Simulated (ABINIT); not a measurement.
# DyAg: phonon calculation (part 1 of 3)

DyAg (Pm-3m, 2 atoms in the cell), computed with Kohn-Sham DFT of a periodic cell, PBEsol, JTH PAW PBE v2.0, spin-polarised (ABINIT 10.8.3).

The structure derives from an entry of the Crystallography Open Database.

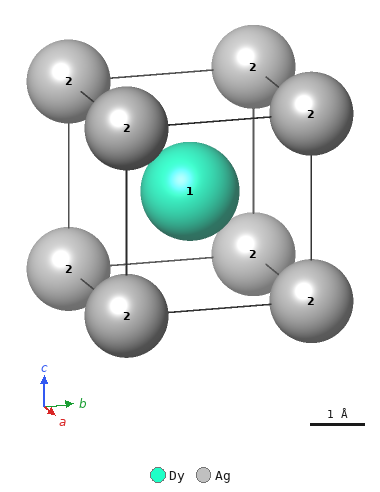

*The structure (spheres-only view of the cell of the calculation, seen slightly off an axis; atoms are numbered from 1 in the order of the input).*

## Results in brief

| quantity | value |
| --- | --- |
| outcome | converged |
| space group (tolerance 0.01 Å) | Pm-3m (221) |
| electrons treated | 31 |
| free energy | −5118.4389 eV |
| Fermi energy of the self-consistent step | 3.583 eV |
| gap on the k-point mesh | none (metallic) |
| net moment of the cell | 4.80 μB |
| pressure | −1.09 GPa |
| largest force (length of the vector) | under 0.001 eV/Å |
| hardware | 1 thread of Arm Neoverse V2, 24 GiB of memory available, shared host |
| wall time | 11 min |
| peak memory | 0.78 GiB |

## Input file
```
ndtset 2

pp_dirpath "./"
pseudos "Dy.GGA_PBE-JTH.xml, Ag.GGA_PBE-JTH.xml"

acell 3.623 3.623 3.623 Angstrom
rprim
     1.0000000000     0.0000000000     0.0000000000
     0.0000000000     1.0000000000     0.0000000000
     0.0000000000     0.0000000000     1.0000000000
ntypat 2
znucl 66 47
natom 2
typat 1 2
xred
            1/2            1/2            1/2
            0.0            0.0            0.0

ecut 15.0
pawecutdg 30.0
pawxcdev 0

ngkpt 8 8 8
nshiftk 1
shiftk 0.0 0.0 0.0

ixc -116133

nband 28
occopt 4
tsmear 0.00499791

nsppol 2
spinat
     0.0000000000     0.0000000000     5.0000000000
     0.0000000000     0.0000000000     0.0000000000

nstep 80

prteig 0
prtebands 0
prtwf 0
prtden 0
prtpot 0

kptopt1 1
tolvrs1 1.0e-11
prtwf1 1
tolwfr1 1.0e-14
nbdbuf1 4
nline1 6

rfphon2 1
rfatpol2 1 2
rfdir2 1 1 1
getwfk2 1
kptopt2 2
nqpt2 1
qpt2 0.0 0.0 0.0
tolvrs2 1.0e-8
```

## File mrgddb.in
```
merged_DDB
DyAg
2
runo_DS1_DDB
runo_DS2_DDB
```

## File anaddb.abi
```
ddb_filepath "merged_DDB"
output_file "anaddb.abo"
outdata_prefix "ana"
asr 2
chneut 0
dipdip 0
dieflag 0
enunit 0
eivec 1
nph1l 1
qph1l 0.0 0.0 0.0 1.0
```

Launched with:
```bash
abinit run.abi > log 2>&1
mrgddb < mrgddb.in > mrgddb.log 2>&1
anaddb anaddb.abi > anaddb.log 2>&1
```

## Output
```
.Version 10.8.3 of ABINIT
 DATASET    1 : space group Pm -3 m (#221); Bravais cP (primitive cubic)
================================================================================
 Values of the parameters that define the memory need for DATASET  1.
     intxc =       0    ionmov =       0      iscf =      17    lmnmax =      32
     lnmax =       8     mgfft =      24  mpssoang =       4    mqgrid =    3001
     natom =       2  nloc_mem =       2    nspden =       2   nspinor =       1
    nsppol =       2      nsym =      48    n1xccc =       1    ntypat =       2
    occopt =       4   xclevel =       2
       mpw =         912          nfft =       13824          nkpt =          35
 PAW method is used; the additional fine FFT grid is defined by:
   mgfftf=        36    nfftf =     46656
================================================================================
================================================================================

 DATASET    2 : space group Pm -3 m (#221); Bravais cP (primitive cubic)
================================================================================
 Values of the parameters that define the memory need for DATASET  2 (RF).
     intxc =       0      iscf =       7    lmnmax =      32     lnmax =       8
     mgfft =      24  mpssoang =       4    mqgrid =    3001     natom =       2
  nloc_mem =       2    nspden =       2   nspinor =       1    nsppol =       2
      nsym =      48    n1xccc =       1    ntypat =       2    occopt =       4
   xclevel =       2
      nfft =       13824          nkpt =         260
================================================================================
================================================================================

--------------------------------------------------------------------------------
------------- Echo of variables that govern the present computation ------------
--------------------------------------------------------------------------------
 -outvars: echo values of preprocessed input variables --------
            acell      6.8464777542E+00  6.8464777542E+00  6.8464777542E+00 Bohr
              amu      1.62500000E+02  1.07868200E+02
             ecut      1.50000000E+01 Hartree
           getwfk1          0
           getwfk2          1
             iscf1         17
             iscf2          7
                       outvar_i_n : Printing only first  50 k-points.
              ixc     -116133
           jdtset        1    2
                       outvar_i_n : Printing only first  50 k-points.
           kptopt1          1
           kptopt2          2
         kptrlatt        8    0    0      0    8    0      0    0    8
          kptrlen      5.47718220E+01
            natom           2
            nband1         28
            nband2         28
           nbdbuf1          4
           nbdbuf2          2
           ndtset           2
            ngfft          24      24      24
          ngfftdg          36      36      36
             nkpt1         35
             nkpt2        260
            nline1          6
            nline2          4
             nqpt1          0
             nqpt2          1
           nspden           2
           nsppol           2
            nstep          80
             nsym          48
           ntypat           2
                       prtocc : prtvol=0, do not print more k-points.
                       1.000000  1.000000  1.000000  1.000000  1.000000  1.000000
                       1.000000  1.000000  1.000000  1.000000  1.000000  1.000000
                       1.000000  1.000000  1.000000  1.000000  0.000000  0.000000
                       0.000000  0.000000  0.000000  0.000000  0.000000  0.000000
                       0.000000  0.000000  0.000000  0.000000
                       1.000000  1.000000  1.000000  1.000000  1.000000  1.000000
                       1.000000  1.000000  1.000000  1.000000  1.000000  1.000000
                       1.000000  1.000000  1.000000  1.000000  0.000000  0.000000
                       0.000000  0.000000  0.000000  0.000000  0.000000  0.000000
                       0.000000  0.000000  0.000000  0.000000
                       1.000000  1.000000  1.000000  1.000000  1.000000  1.000000
                       1.000000  1.000000  1.000000  1.000000  1.000000  1.000000
                       1.000000  1.000000  1.000000  1.000000  0.000000  0.000000
                       0.000000  0.000000  0.000000  0.000000  0.000000  0.000000
                       0.000000  0.000000  0.000000  0.000000
                       1.000000  1.000000  1.000000  1.000000  1.000000  1.000000
                       1.000000  1.000000  1.000000  1.000000  1.000000  1.000000
                       1.000000  1.000000  1.000000  1.000000  0.000000  0.000000
                       0.000000  0.000000  0.000000  0.000000  0.000000  0.000000
                       0.000000  0.000000  0.000000  0.000000
                       1.000000  1.000000  1.000000  1.000000  1.000000  1.000000
                       1.000000  1.000000  1.000000  1.000000  1.000000  1.000000
                       1.000000  1.000000  1.000000  1.000000  0.000000  0.000000
                       0.000000  0.000000  0.000000  0.000000  0.000000  0.000000
                       0.000000  0.000000  0.000000  0.000000
                       1.000000  1.000000  1.000000  1.000000  1.000000  1.000000
                       1.000000  1.000000  1.000000  1.000000  1.000000  1.000000
                       1.000000  1.000000  1.000000  1.000000  0.000000  0.000000
                       0.000000  0.000000  0.000000  0.000000  0.000000  0.000000
                       0.000000  0.000000  0.000000  0.000000
                       1.000000  1.000000  1.000000  1.000000  1.000000  1.000000
                       1.000000  1.000000  1.000000  1.000000  1.000000  1.000000
                       1.000000  1.000000  1.000000  1.000000  0.000000  0.000000
                       0.000000  0.000000  0.000000  0.000000  0.000000  0.000000
                       0.000000  0.000000  0.000000  0.000000
                       1.000000  1.000000  1.000000  1.000000  1.000000  1.000000
                       1.000000  1.000000  1.000000  1.000000  1.000000  1.000000
                       1.000000  1.000000  1.000000  1.000000  0.000000  0.000000
                       0.000000  0.000000  0.000000  0.000000  0.000000  0.000000
                       0.000000  0.000000  0.000000  0.000000
                       1.000000  1.000000  1.000000  1.000000  1.000000  1.000000
                       1.000000  1.000000  1.000000  1.000000  1.000000  1.000000
                       1.000000  1.000000  1.000000  1.000000  0.000000  0.000000
                       0.000000  0.000000  0.000000  0.000000  0.000000  0.000000
                       0.000000  0.000000  0.000000  0.000000
                       1.000000  1.000000  1.000000  1.000000  1.000000  1.000000
                       1.000000  1.000000  1.000000  1.000000  1.000000  1.000000
                       1.000000  1.000000  1.000000  1.000000  0.000000  0.000000
                       0.000000  0.000000  0.000000  0.000000  0.000000  0.000000
                       0.000000  0.000000  0.000000  0.000000
                       1.000000  1.000000  1.000000  1.000000  1.000000  1.000000
                       1.000000  1.000000  1.000000  1.000000  1.000000  1.000000
                       1.000000  1.000000  1.000000  1.000000  0.000000  0.000000
                       0.000000  0.000000  0.000000  0.000000  0.000000  0.000000
                       0.000000  0.000000  0.000000  0.000000
                       1.000000  1.000000  1.000000  1.000000  1.000000  1.000000
                       1.000000  1.000000  1.000000  1.000000  1.000000  1.000000
                       1.000000  1.000000  1.000000  1.000000  0.000000  0.000000
                       0.000000  0.000000  0.000000  0.000000  0.000000  0.000000
                       0.000000  0.000000  0.000000  0.000000
                       1.000000  1.000000  1.000000  1.000000  1.000000  1.000000
                       1.000000  1.000000  1.000000  1.000000  1.000000  1.000000
                       1.000000  1.000000  1.000000  1.000000  0.000000  0.000000
                       0.000000  0.000000  0.000000  0.000000  0.000000  0.000000
                       0.000000  0.000000  0.000000  0.000000
                       1.000000  1.000000  1.000000  1.000000  1.000000  1.000000
                       1.000000  1.000000  1.000000  1.000000  1.000000  1.000000
                       1.000000  1.000000  1.000000  1.000000  0.000000  0.000000
                       0.000000  0.000000  0.000000  0.000000  0.000000  0.000000
                       0.000000  0.000000  0.000000  0.000000
                       1.000000  1.000000  1.000000  1.000000  1.000000  1.000000
                       1.000000  1.000000  1.000000  1.000000  1.000000  1.000000
                       1.000000  1.000000  1.000000  1.000000  0.000000  0.000000
                       0.000000  0.000000  0.000000  0.000000  0.000000  0.000000
                       0.000000  0.000000  0.000000  0.000000
                       1.000000  1.000000  1.000000  1.000000  1.000000  1.000000
                       1.000000  1.000000  1.000000  1.000000  1.000000  1.000000
                       1.000000  1.000000  1.000000  1.000000  0.000000  0.000000
                       0.000000  0.000000  0.000000  0.000000  0.000000  0.000000
                       0.000000  0.000000  0.000000  0.000000
                       1.000000  1.000000  1.000000  1.000000  1.000000  1.000000
                       1.000000  1.000000  1.000000  1.000000  1.000000  1.000000
                       1.000000  1.000000  1.000000  1.000000  0.000000  0.000000
                       0.000000  0.000000  0.000000  0.000000  0.000000  0.000000
                       0.000000  0.000000  0.000000  0.000000
                       1.000000  1.000000  1.000000  1.000000  1.000000  1.000000
                       1.000000  1.000000  1.000000  1.000000  1.000000  1.000000
                       1.000000  1.000000  1.000000  1.000000  0.000000  0.000000
                       0.000000  0.000000  0.000000  0.000000  0.000000  0.000000
                       0.000000  0.000000  0.000000  0.000000
                       1.000000  1.000000  1.000000  1.000000  1.000000  1.000000
                       1.000000  1.000000  1.000000  1.000000  1.000000  1.000000
                       1.000000  1.000000  1.000000  1.000000  0.000000  0.000000
                       0.000000  0.000000  0.000000  0.000000  0.000000  0.000000
                       0.000000  0.000000  0.000000  0.000000
                       1.000000  1.000000  1.000000  1.000000  1.000000  1.000000
                       1.000000  1.000000  1.000000  1.000000  1.000000  1.000000
                       1.000000  1.000000  1.000000  1.000000  0.000000  0.000000
                       0.000000  0.000000  0.000000  0.000000  0.000000  0.000000
                       0.000000  0.000000  0.000000  0.000000
                       1.000000  1.000000  1.000000  1.000000  1.000000  1.000000
                       1.000000  1.000000  1.000000  1.000000  1.000000  1.000000
                       1.000000  1.000000  1.000000  1.000000  0.000000  0.000000
                       0.000000  0.000000  0.000000  0.000000  0.000000  0.000000
                       0.000000  0.000000  0.000000  0.000000
                       1.000000  1.000000  1.000000  1.000000  1.000000  1.000000
                       1.000000  1.000000  1.000000  1.000000  1.000000  1.000000
                       1.000000  1.000000  1.000000  1.000000  0.000000  0.000000
                       0.000000  0.000000  0.000000  0.000000  0.000000  0.000000
                       0.000000  0.000000  0.000000  0.000000
                       1.000000  1.000000  1.000000  1.000000  1.000000  1.000000
                       1.000000  1.000000  1.000000  1.000000  1.000000  1.000000
                       1.000000  1.000000  1.000000  1.000000  0.000000  0.000000
                       0.000000  0.000000  0.000000  0.000000  0.000000  0.000000
                       0.000000  0.000000  0.000000  0.000000
                       1.000000  1.000000  1.000000  1.000000  1.000000  1.000000
                       1.000000  1.000000  1.000000  1.000000  1.000000  1.000000
                       1.000000  1.000000  1.000000  1.000000  0.000000  0.000000
                       0.000000  0.000000  0.000000  0.000000  0.000000  0.000000
                       0.000000  0.000000  0.000000  0.000000
                       1.000000  1.000000  1.000000  1.000000  1.000000  1.000000
                       1.000000  1.000000  1.000000  1.000000  1.000000  1.000000
                       1.000000  1.000000  1.000000  1.000000  0.000000  0.000000
                       0.000000  0.000000  0.000000  0.000000  0.000000  0.000000
                       0.000000  0.000000  0.000000  0.000000
                       1.000000  1.000000  1.000000  1.000000  1.000000  1.000000
                       1.000000  1.000000  1.000000  1.000000  1.000000  1.000000
                       1.000000  1.000000  1.000000  1.000000  0.000000  0.000000
                       0.000000  0.000000  0.000000  0.000000  0.000000  0.000000
                       0.000000  0.000000  0.000000  0.000000
                       1.000000  1.000000  1.000000  1.000000  1.000000  1.000000
                       1.000000  1.000000  1.000000  1.000000  1.000000  1.000000
                       1.000000  1.000000  1.000000  1.000000  0.000000  0.000000
                       0.000000  0.000000  0.000000  0.000000  0.000000  0.000000
                       0.000000  0.000000  0.000000  0.000000
                       1.000000  1.000000  1.000000  1.000000  1.000000  1.000000
                       1.000000  1.000000  1.000000  1.000000  1.000000  1.000000
                       1.000000  1.000000  1.000000  1.000000  0.000000  0.000000
                       0.000000  0.000000  0.000000  0.000000  0.000000  0.000000
                       0.000000  0.000000  0.000000  0.000000
                       1.000000  1.000000  1.000000  1.000000  1.000000  1.000000
                       1.000000  1.000000  1.000000  1.000000  1.000000  1.000000
                       1.000000  1.000000  1.000000  1.000000  0.000000  0.000000
                       0.000000  0.000000  0.000000  0.000000  0.000000  0.000000
                       0.000000  0.000000  0.000000  0.000000
                       1.000000  1.000000  1.000000  1.000000  1.000000  1.000000
                       1.000000  1.000000  1.000000  1.000000  1.000000  1.000000
                       1.000000  1.000000  1.000000  1.000000  0.000000  0.000000
                       0.000000  0.000000  0.000000  0.000000  0.000000  0.000000
                       0.000000  0.000000  0.000000  0.000000
                       1.000000  1.000000  1.000000  1.000000  1.000000  1.000000
                       1.000000  1.000000  1.000000  1.000000  1.000000  1.000000
                       1.000000  1.000000  1.000000  1.000000  0.000000  0.000000
                       0.000000  0.000000  0.000000  0.000000  0.000000  0.000000
                       0.000000  0.000000  0.000000  0.000000
                       1.000000  1.000000  1.000000  1.000000  1.000000  1.000000
                       1.000000  1.000000  1.000000  1.000000  1.000000  1.000000
                       1.000000  1.000000  1.000000  1.000000  0.000000  0.000000
                       0.000000  0.000000  0.000000  0.000000  0.000000  0.000000
                       0.000000  0.000000  0.000000  0.000000
                       1.000000  1.000000  1.000000  1.000000  1.000000  1.000000
                       1.000000  1.000000  1.000000  1.000000  1.000000  1.000000
                       1.000000  1.000000  1.000000  1.000000  0.000000  0.000000
                       0.000000  0.000000  0.000000  0.000000  0.000000  0.000000
                       0.000000  0.000000  0.000000  0.000000
                       1.000000  1.000000  1.000000  1.000000  1.000000  1.000000
                       1.000000  1.000000  1.000000  1.000000  1.000000  1.000000
                       1.000000  1.000000  1.000000  1.000000  0.000000  0.000000
                       0.000000  0.000000  0.000000  0.000000  0.000000  0.000000
                       0.000000  0.000000  0.000000  0.000000
                       1.000000  1.000000  1.000000  1.000000  1.000000  1.000000
                       1.000000  1.000000  1.000000  1.000000  1.000000  1.000000
                       1.000000  1.000000  1.000000  1.000000  0.000000  0.000000
                       0.000000  0.000000  0.000000  0.000000  0.000000  0.000000
                       0.000000  0.000000  0.000000  0.000000
                       1.000000  1.000000  1.000000  1.000000  1.000000  1.000000
                       1.000000  1.000000  1.000000  1.000000  1.000000  1.000000
                       1.000000  1.000000  1.000000  1.000000  0.000000  0.000000
                       0.000000  0.000000  0.000000  0.000000  0.000000  0.000000
                       0.000000  0.000000  0.000000  0.000000
```
